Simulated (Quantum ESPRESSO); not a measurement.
# O K ELNES/XANES of Nd2O3 (P-3m1) from DFT

Wanted: the O K-edge spectrum of Nd2O3 (P-3m1), site by site, with its photon-energy scale.

Main program and level: Quantum ESPRESSO 7.5; X-ray absorption near-edge structure, plane-wave PAW LDA, one-electron final states by a Lanczos continued fraction, without spin-orbit coupling.

## Step 1: Starting point

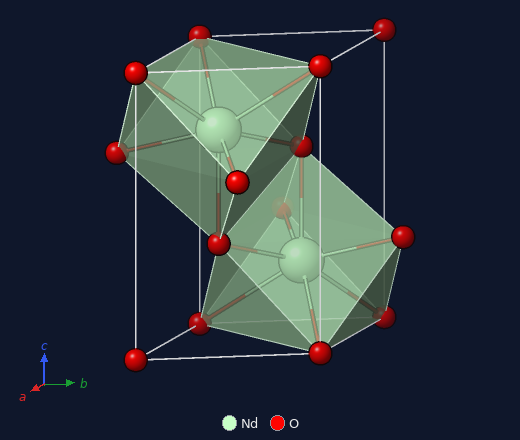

The starting structure, seen slightly off an axis (neodymium light green, oxygen red). Bonds to atoms that aren't drawn are left out. Some periodic images of atoms are drawn too.

## Step 2: The field without a hole

The ground state comes first: it tells whether the system has a gap, which decides how the excited electron is treated.

The PAW data sets are made with ld1.x, with reconstruction data.

Contents of scf.in:

```
&control
   calculation='scf', prefix='x', pseudo_dir='../pp', outdir='tmp', tprnfor=.true.
/
&system
   ibrav=0, nat=5, ntyp=4, nbnd=24
   ecutwfc=50, ecutrho=360
   occupations='smearing', smearing='mv', degauss=0.015
/
&electrons
   conv_thr=5.0e-08, electron_maxstep=120
   mixing_beta=0.5
/
ATOMIC_SPECIES
Nd 1.0 Nd.lda-spdn-kjpaw.UPF
O3 1.0 O.lda-n-kjpaw.UPF
O4 1.0 O.lda-n-kjpaw.UPF
O 1.0 O.lda-n-kjpaw.UPF
CELL_PARAMETERS angstrom
  3.84716233 0.00000000 0.00000000
  -1.92358116 3.33174031 0.00000000
  0.00000000 0.00000000 6.02041543
ATOMIC_POSITIONS crystal
Nd   0.33333333 0.66666667 0.24786006
Nd   0.66666667 0.33333333 0.75213994
O3   0.00000000 0.00000000 0.00000000
O4   0.33333333 0.66666667 0.64516284
O    0.66666667 0.33333333 0.35483716
K_POINTS automatic
8 8 5 0 0 0
```

On the command line:

```console
$ OMP_NUM_THREADS=1 mpirun --oversubscribe --bind-to none -np 4 pw.x -nk 4 -in scf.in > scf.out
```

Output:

```text
     [... banner and references ...]
using ibrav=0 with symmetry is DISCOURAGED, use correct ibrav instead

     G-vector sticks info
     --------------------

     Using Slab Decomposition

     bravais-lattice index     =            0
     lattice parameter (alat)  =       7.2701  a.u.
     unit-cell volume          =     520.7565 (a.u.)^3
     number of atoms/cell      =            5
     number of atomic types    =            4
     number of electrons       =        40.00
     number of Kohn-Sham states=           24
     kinetic-energy cutoff     =      50.0000  Ry
     charge density cutoff     =     360.0000  Ry
     scf convergence threshold =      5.0E-08
     mixing beta               =       0.5000
     number of iterations used =            8  plain     mixing
     Exchange-correlation= SLA  PZ   NOGX NOGC
                           (   1   1   0   0   0   0   0)

     celldm(1)=   7.270083  celldm(2)=   0.000000  celldm(3)=   0.000000
     celldm(4)=   0.000000  celldm(5)=   0.000000  celldm(6)=   0.000000

     crystal axes: (cart. coord. in units of alat)
               a(1) = (   1.000000   0.000000   0.000000 )
               a(2) = (  -0.500000   0.866025   0.000000 )
               a(3) = (   0.000000   0.000000   1.564898 )

     reciprocal axes: (cart. coord. in units 2 pi/alat)
               b(1) = (  1.000000  0.577350 -0.000000 )
               b(2) = (  0.000000  1.154701  0.000000 )
               b(3) = (  0.000000 -0.000000  0.639019 )

     PseudoPot. #1 for Nd:     Pseudo is Projector augmented-wave + core cor, Zval = 11.0

     ../pp/O.lda-n-kjpaw.UPF
     Pseudo is Projector augmented-wave + core cor, Zval =  6.0
     Shape of augmentation charge: PSQ
     Using radial grid of 1095 points,  4 beta functions with:
                l(1) =   0
                l(2) =   0
                l(3) =   1
                l(4) =   1
     Q(r) pseudized with 0 coefficients

     ../pp/O.lda-n-kjpaw.UPF
     Pseudo is Projector augmented-wave + core cor, Zval =  6.0
     Shape of augmentation charge: PSQ
     Using radial grid of 1095 points,  4 beta functions with:
                l(1) =   0
[...]
Q(r) pseudized with 0 coefficients

     ../pp/O.lda-n-kjpaw.UPF
     Pseudo is Projector augmented-wave + core cor, Zval =  6.0
     Shape of augmentation charge: PSQ
     Using radial grid of 1095 points,  4 beta functions with:
[...]
l(2) =   0
                l(3) =   1
                l(4) =   1
     Q(r) pseudized with 0 coefficients

     atomic species   valence    mass     pseudopotential
     Nd               11.00     1.00000     Nd( 1.00)
     O3                6.00     1.00000     O ( 1.00)
     O4                6.00     1.00000     O ( 1.00)
     O                 6.00     1.00000     O ( 1.00)

      6 Sym. Ops. (no inversion) found

   Cartesian axes

     site n.     atom                  positions (alat units)
         1        Nd     tau(   1) = (  -0.0000000   0.5773503   0.3878756  )
         2        Nd     tau(   2) = (   0.5000000   0.2886751   1.1770221  )
         3        O3     tau(   3) = (   0.0000000   0.0000000   0.0000000  )
         4        O4     tau(   4) = (  -0.0000000   0.5773503   1.0096138  )
         5        O      tau(   5) = (   0.5000000   0.2886751   0.5552839  )

     number of k points=    40  Marzari-Vanderbilt smearing, width (Ry)=  0.0150
                       cart. coord. in units 2pi/alat
        k(    1) = (   0.0000000   0.0000000   0.0000000), wk =   0.0062500
        k(    2) = (   0.0000000   0.0000000   0.1278039), wk =   0.0125000
        k(    3) = (   0.0000000   0.0000000   0.2556078), wk =   0.0125000
        k(    4) = (   0.0000000   0.1443376   0.0000000), wk =   0.0375000
        k(    5) = (   0.0000000   0.1443376   0.1278039), wk =   0.0375000
[...]
estimated scf accuracy    <       0.01892652 Ry

[...]
total energy              =   -1094.01156955 Ry
[...]
iteration # 12     ecut=    50.00 Ry     beta= 0.50
     Davidson diagonalization with overlap
     ethr =  4.56E-09,  avg # of iterations =  2.0

     total energy              =   -1094.01156941 Ry
     estimated scf accuracy    <       0.00000093 Ry

     iteration # 13     ecut=    50.00 Ry     beta= 0.50
     Davidson diagonalization with overlap
     ethr =  2.32E-09,  avg # of iterations =  3.2

     total energy              =   -1094.01156959 Ry
     estimated scf accuracy    <       0.00000005 Ry

     iteration # 14     ecut=    50.00 Ry     beta= 0.50
     Davidson diagonalization with overlap
     ethr =  1.36E-10,  avg # of iterations =  5.0

     End of self-consistent calculation

          k = 0.0000 0.0000 0.0000 (  3091 PWs)   bands (ev):

   -25.8019 -25.6689  -8.7185  -6.7285  -6.7285  -6.5596  -6.5596  -6.5243
    -6.0422  -6.0009  -4.0435   6.8556   6.8556   6.9567   6.9567   7.0119
     7.5183   9.0311   9.0311   9.3985  13.8103  14.0737  14.0737  14.5419

          k = 0.0000 0.0000 0.1278 (  3104 PWs)   bands (ev):

   -25.7896 -25.6817  -8.6352  -6.9639  -6.7141  -6.7141  -6.5744  -6.5744
    -6.0642  -5.5068  -4.1423   6.6228   6.6228   6.7212   7.1935   7.1935
[...]
k = 0.0000 0.0000 0.2556 (  3128 PWs)   bands (ev):

[...]
k = 0.0000 0.1443 0.0000 (  3088 PWs)   bands (ev):

[...]
k = 0.0000 0.1443 0.1278 (  3096 PWs)   bands (ev):

[...]
k = 0.0000-0.5774 0.0000 (  3114 PWs)   bands (ev):

[...]
k = 0.0000-0.5774 0.1278 (  3108 PWs)   bands (ev):

[...]
k = 0.0000-0.5774 0.2556 (  3110 PWs)   bands (ev):

[...]
k = 0.2500 0.5774 0.0000 (  3108 PWs)   bands (ev):

[...]
k = 0.2500 0.5774 0.1278 (  3111 PWs)   bands (ev):

[...]
k = 0.2500 0.5774 0.2556 (  3109 PWs)   bands (ev):

[...]
k = 0.0000-0.1443 0.1278 (  3096 PWs)   bands (ev):

[...]
k = 0.0000-0.1443 0.2556 (  3107 PWs)   bands (ev):

[...]
k = 0.0000-0.2887 0.1278 (  3108 PWs)   bands (ev):

[...]
k = 0.0000-0.2887 0.2556 (  3108 PWs)   bands (ev):

[...]
k = 0.0000-0.4330 0.1278 (  3108 PWs)   bands (ev):

[...]
k = 0.0000-0.4330 0.2556 (  3116 PWs)   bands (ev):

[...]
k =-0.1250-0.3608 0.1278 (  3113 PWs)   bands (ev):

[...]
k =-0.1250-0.3608 0.2556 (  3112 PWs)   bands (ev):

[...]
k =-0.1250-0.5052 0.1278 (  3114 PWs)   bands (ev):

[...]
k =-0.1250-0.5052 0.2556 (  3111 PWs)   bands (ev):

   -25.6717 -25.6575  -9.0332  -8.7600  -7.2463  -6.9294  -6.8642  -6.7450
    -5.2247  -4.2285  -3.6570   6.1644   7.0795   7.3558   7.7070   8.0509
     8.3886   8.7550   8.9611   9.1883  14.1135  14.6892  15.6369  16.1216

     the Fermi energy is    11.1159 ev

!    total energy              =   -1094.01156965 Ry
     total all-electron energy =    -38918.608831 Ry
     estimated scf accuracy    <       0.00000001 Ry
     smearing contrib. (-TS)   =       0.00000000 Ry
     internal energy E=F+TS    =   -1094.01156965 Ry

     The total energy is F=E-TS. E is the sum of the following terms:
     one-electron contribution =     -26.20607087 Ry
     hartree contribution      =      40.59057719 Ry
     xc contribution           =    -158.93273494 Ry
     ewald contribution        =    -199.53143547 Ry
     one-center paw contrib.   =    -749.93190556 Ry

     convergence has been achieved in  14 iterations

     Forces acting on atoms (cartesian axes, Ry/au):

     atom    1 type  1   force =     0.00000000    0.00000000    0.01544366
     atom    2 type  1   force =     0.00000000    0.00000000   -0.01544289
     atom    3 type  2   force =     0.00000000   -0.00000000   -0.00000061
     atom    4 type  3   force =     0.00000000   -0.00000000    0.00125086
     atom    5 type  4   force =     0.00000000    0.00000000   -0.00125101

     Total force =     0.021912     Total SCF correction =     0.000158

     XML data file, charge density, pseudopotentials, collected wavefunctions

=------------------------------------------------------------------------------=
   JOB DONE.
=------------------------------------------------------------------------------=
```

The job ended after 17 s (4 MPI ranks of AMD EPYC 9R14 (Zen 4), shared host; peak memory 0.15 GiB).

Absorbing atoms carry a label of their own (element plus a letter or digit), as the spectrum program needs them as separate species.

The mesh shows a gap of 3.87 eV, so the hole is first treated in a charged cell, without the excited electron.

## Step 3: Spectrum without a core hole, O atom 3

This cheap baseline ignores the attraction of the hole: it shows the absorber's empty states as they are in the ground state.

The absorber has 6 Nd at 2.68 Å (octahedral, site symmetry -3m).

Contents of xspectra.in:

```
&input_xspectra
   calculation='xanes_dipole', edge='K'
   prefix='x', outdir='tmp', xiabs=2, xe0=11.333
   xonly_plot=.false., x_save_file='xanes.sav'
   xniter=3000, xcheck_conv=20, xerror=0.005
   xcoordcrys=.false., xepsilon(1)=1, xepsilon(2)=0, xepsilon(3)=0
/
&plot
   xnepoint=413, xemin=-10, xemax=45, terminator=.true., cut_occ_states=.true.
   xgamma=0.4
/
&pseudos
   filecore='../O.wfc'
/
&cut_occ
   cut_desmooth=0.1, cut_stepl=0.05, cut_stepu=0.05, cut_ierror=1e-5
/
7 7 4 0 0 0
```

On the command line:

```console
$ OMP_NUM_THREADS=1 mpirun --oversubscribe --bind-to none -np 4 xspectra.x -nk 4 -in xspectra.in > xspectra.out
```

Output:

```text
     [... banner and references ...]
Reading input_file

     calculation: xanes_dipole

     xepsilon  [cartesian coordinates]:   1.000000   0.000000   0.000000

     xonly_plot: FALSE
        => complete calculation: Lanczos + spectrum plot

     filecore (core-wavefunction file): ../O.wfc

     main plot parameters:
        cut_occ_states: TRUE
        gamma_mode:  constant
        -> using xgamma [eV]:  0.40
        xemin [eV]: -10.00
        xemax [eV]:  45.00
        xnepoint:  413
        xe0 [eV]:  11.333000 (energy zero read in input file)

[...]
Results of STEP 1 successfully written in x_save_file
     x_save_file name:
     ->  xanes.sav
     x_save_file version:  2

     ... End STEP 1 ...

     ... Begin STEP 2 ...

     The spectrum is calculated using the following parameters:
        xe0 [eV]:   11.3330
        the occupied states are elimintate from the spectrum
        xemin [eV]: -10.00
        xemax [eV]:  45.00
        xnepoint:  413
        constant broadening parameter [eV]:    0.400
        Core level energy [eV]:  -543.1
         (from electron binding energy of neutral atoms in X-ray data booklet)

     Cross-section successfully written in xanes.dat

     ... End STEP 2 ...

                                END JOB XSpectra
```

It took 42 s on 4 MPI ranks; peak memory 0.12 GiB; 2.7 min of CPU time.

The O K spectrum, O atom 3, no core hole (energy from the lowest empty level; intensity scaled to a mean of 1 over the first 20 eV; the points at xe0, where the cut of filled states can leave a spike, are interpolated; polarised curves are means over the symmetry-equivalent atoms):

```csv
E (eV),isotropic,ε ⊥ c,ε ∥ c
-2.0,0.07,0.07,0.05
-0.5,0.15,0.17,0.12
1.0,0.98,1.20,0.53
2.5,1.65,1.80,1.35
4.0,1.24,0.83,2.07
5.5,1.77,1.71,1.90
7.0,1.12,1.42,0.52
8.5,1.23,1.23,1.23
10.0,0.57,0.53,0.63
11.5,0.59,0.53,0.72
13.0,0.66,0.58,0.82
14.5,0.79,0.73,0.92
16.0,0.61,0.57,0.68
17.5,0.71,0.82,0.48
19.0,0.84,0.89,0.76
20.5,0.89,0.90,0.88
22.0,0.86,0.82,0.94
23.5,0.72,0.79,0.56
25.0,0.50,0.57,0.36
26.5,0.38,0.43,0.29
28.0,0.37,0.42,0.29
29.5,0.50,0.42,0.67
31.0,0.52,0.45,0.67
```

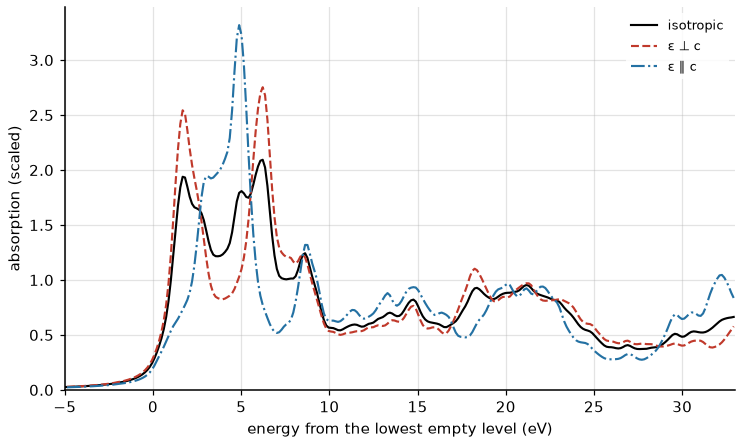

The O K edge, O atom 3, no core hole: main maxima at 1.7, 5.0 and 6.2 eV.

Main maxima below 24 eV (height): 1.7 eV (1.94), 5.0 eV (1.81), 6.2 eV (2.09), 8.6 eV (1.24), 18.4 eV (0.93) and 21.2 eV (0.95). A K edge sees empty p states on the absorber.

## Step 4: Another broadening

The final state's lifetime shortens with energy, so measured features broaden above the edge; the saved Lanczos coefficients are redrawn with a width that grows.

Contents of xspectra_plot.in:

```
&input_xspectra
   calculation='xanes_dipole', edge='K'
   prefix='x', outdir='tmp', xiabs=2, xe0=11.333
   xonly_plot=.true., x_save_file='xanes.sav'
   xniter=3000, xcheck_conv=20, xerror=0.005
   xcoordcrys=.false., xepsilon(1)=1, xepsilon(2)=0, xepsilon(3)=0
/
&plot
   xnepoint=413, xemin=-10, xemax=45, terminator=.true., cut_occ_states=.true.
   gamma_mode='variable', gamma_energy(1)=4, gamma_energy(2)=25, gamma_value(1)=0.3, gamma_value(2)=2.5
/
&pseudos
   filecore='../O.wfc'
/
&cut_occ
   cut_desmooth=0.1, cut_stepl=0.05, cut_stepu=0.05, cut_ierror=1e-5
/
7 7 4 0 0 0
```

On the command line:

```console
$ OMP_NUM_THREADS=1 xspectra.x -in xspectra_plot.in > xspectra_plot.out
```

Output:

```text
     [... banner and references ...]
Reading input_file
     -------------------------------------------------------------------------

     calculation: xanes_dipole

     xonly_plot: TRUE
        => only the spectrum plot

     main plot parameters:
        cut_occ_states: TRUE
        gamma_mode:  variable
        -> first, constant up to point ( 4.00, 0.30) [eV]
        -> then, linear up to point (25.00, 2.50) [eV]
        -> finally, constant up to xemax
        xemin [eV]: -10.00
        xemax [eV]:  45.00
        xnepoint:  413
[...]
xemin [eV]: -10.00
        xemax [eV]:  45.00
        xnepoint:  413
        energy-dependent broadening parameter:
         -> first, constant up to point ( 4.00, 0.30) [eV]
         -> then, linear up to point (25.00, 2.50) [eV]
         -> finally, constant up to xemax
        Core level energy [eV]:  -543.1
         (from electron binding energy of neutral atoms in X-ray data booklet)

     Cross-section successfully written in xanes.dat

     -------------------------------------------------------------------------
                                END JOB XSpectra
     -------------------------------------------------------------------------
[key lines of the parts left out:]
Fermi level [eV]:   9.3985
```

Elapsed: 5.3 s, on 1 MPI rank; peak memory 0.05 GiB.

With a Lorentzian half width 0.3 eV up to 4 eV, rising linearly to 2.5 eV at 25 eV (counted from xe0, 1.9 eV below the zero used here), the maxima are 1.7 eV (2.18), 6.0 eV (1.78) and 19.8 eV (0.77).

## Step 5: Spectrum without a core hole, O atom 4

Without a hole the spectrum is the empty density of states of the right symmetry on the absorber, weighted by matrix elements. It needs only the small cell and serves as the baseline.

The absorber has 3 Nd at 2.31 Å and 1 Nd at 2.39 Å (distorted tetrahedral, site symmetry 3m).

xspectra.in: that of step 3 with these lines changed.

```diff
@@ -2,3 +2,3 @@
    calculation='xanes_dipole', edge='K'
-   prefix='x', outdir='tmp', xiabs=2, xe0=11.333
+   prefix='x', outdir='tmp', xiabs=3, xe0=11.333
    xonly_plot=.false., x_save_file='xanes.sav'
```

On the command line:

```console
$ OMP_NUM_THREADS=1 mpirun --oversubscribe --bind-to none -np 4 xspectra.x -nk 4 -in xspectra.in > xspectra.out
```

Output:

```text
     [... banner and references ...]
Reading input_file

     calculation: xanes_dipole

     xepsilon  [cartesian coordinates]:   1.000000   0.000000   0.000000

     xonly_plot: FALSE
        => complete calculation: Lanczos + spectrum plot

     filecore (core-wavefunction file): ../O.wfc

     main plot parameters:
        cut_occ_states: TRUE
        gamma_mode:  constant
        -> using xgamma [eV]:  0.40
        xemin [eV]: -10.00
        xemax [eV]:  45.00
        xnepoint:  413
        xe0 [eV]:  11.333000 (energy zero read in input file)

[...]
Results of STEP 1 successfully written in x_save_file
     x_save_file name:
     ->  xanes.sav
     x_save_file version:  2

     ... End STEP 1 ...

     ... Begin STEP 2 ...

     The spectrum is calculated using the following parameters:
        xe0 [eV]:   11.3330
        the occupied states are elimintate from the spectrum
        xemin [eV]: -10.00
        xemax [eV]:  45.00
        xnepoint:  413
        constant broadening parameter [eV]:    0.400
        Core level energy [eV]:  -543.1
         (from electron binding energy of neutral atoms in X-ray data booklet)

     Cross-section successfully written in xanes.dat

     ... End STEP 2 ...

                                END JOB XSpectra
```

Wall time 46 s (4 MPI ranks); peak memory 0.12 GiB.

The O K spectrum, O atom 4, no core hole (energy from the lowest empty level; intensity scaled to a mean of 1 over the first 20 eV; the points at xe0, where the cut of filled states can leave a spike, are interpolated; polarised curves are means over the symmetry-equivalent atoms):

```csv
E (eV),isotropic,ε ⊥ c,ε ∥ c
-2.0,0.07,0.07,0.08
-0.5,0.25,0.26,0.23
1.0,1.23,1.04,1.62
2.5,1.06,0.89,1.40
4.0,1.12,0.97,1.42
5.5,2.16,2.45,1.57
7.0,0.88,0.94,0.77
8.5,0.86,0.88,0.82
10.0,0.84,0.81,0.91
11.5,1.15,1.02,1.41
13.0,0.90,0.71,1.26
14.5,0.89,0.95,0.77
16.0,0.66,0.79,0.40
17.5,0.65,0.74,0.48
19.0,0.72,0.79,0.57
20.5,0.67,0.65,0.73
22.0,0.86,0.77,1.03
23.5,1.00,0.95,1.10
25.0,0.74,0.72,0.80
26.5,0.52,0.50,0.57
28.0,0.54,0.58,0.45
29.5,0.55,0.65,0.37
31.0,0.61,0.71,0.40
```

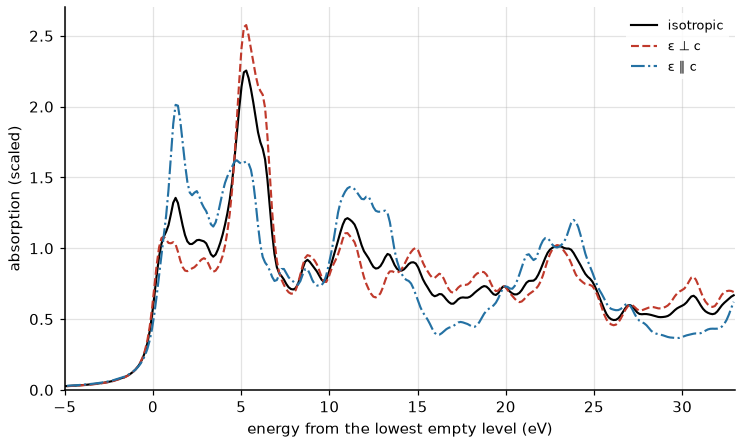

The O K edge, O atom 4, no core hole: main maxima at 1.3, 5.3 and 11.0 eV.

Main maxima below 24 eV (height): 1.3 eV (1.36), 5.3 eV (2.25), 8.8 eV (0.92), 11.0 eV (1.21), 13.3 eV (0.96) and 22.9 eV (1.02). 

## Step 6: Another broadening

The final state's lifetime shortens with energy, so measured features broaden above the edge; the saved Lanczos coefficients are redrawn with a width that grows.

xspectra_plot.in: that of step 4 with these lines changed.

```diff
@@ -2,3 +2,3 @@
    calculation='xanes_dipole', edge='K'
-   prefix='x', outdir='tmp', xiabs=2, xe0=11.333
+   prefix='x', outdir='tmp', xiabs=3, xe0=11.333
    xonly_plot=.true., x_save_file='xanes.sav'
```

On the command line:

```console
$ OMP_NUM_THREADS=1 xspectra.x -in xspectra_plot.in > xspectra_plot.out
```

Output:

```text
     [... banner and references ...]
Reading input_file
     -------------------------------------------------------------------------

     calculation: xanes_dipole

     xonly_plot: TRUE
        => only the spectrum plot

     main plot parameters:
        cut_occ_states: TRUE
        gamma_mode:  variable
        -> first, constant up to point ( 4.00, 0.30) [eV]
        -> then, linear up to point (25.00, 2.50) [eV]
        -> finally, constant up to xemax
        xemin [eV]: -10.00
        xemax [eV]:  45.00
        xnepoint:  413
[...]
xemin [eV]: -10.00
        xemax [eV]:  45.00
        xnepoint:  413
        energy-dependent broadening parameter:
         -> first, constant up to point ( 4.00, 0.30) [eV]
         -> then, linear up to point (25.00, 2.50) [eV]
         -> finally, constant up to xemax
        Core level energy [eV]:  -543.1
         (from electron binding energy of neutral atoms in X-ray data booklet)

     Cross-section successfully written in xanes.dat

     -------------------------------------------------------------------------
                                END JOB XSpectra
     -------------------------------------------------------------------------
[key lines of the parts left out:]
Fermi level [eV]:   9.3985
```

Elapsed: 5.6 s, on 1 MPI rank; peak memory 0.05 GiB.

With a Lorentzian half width 0.3 eV up to 4 eV, rising linearly to 2.5 eV at 25 eV (counted from xe0, 1.9 eV below the zero used here), the maxima are 1.3 eV (1.51), 2.5 eV (1.07), 5.3 eV (1.95), 11.0 eV (1.00) and 22.5 eV (0.77).

(Part 1 of 5 ends here.)

[Banner, clock and machine lines of the logs are left out without a mark of their own.]

[Logs are printed without paths, hosts, clocks, repeated set-up lines and the standing remarks that a program may print on its own settings, such as how far it seeks lower states.]

[Hosts, paths, dates, database ids (printed as entryN), source tags and the programs' standing remarks are cut or masked in the printed files.]

[Lists of maxima count a maximum above −3 eV only where it reaches 4 % of the highest in the window and stands out from its surroundings by 2 % of it (1.5 % where it reaches 55 %); shoulders and weaker maxima are passed over, and of the rest the first, up to two pre-edge ones and the few strongest are named.]
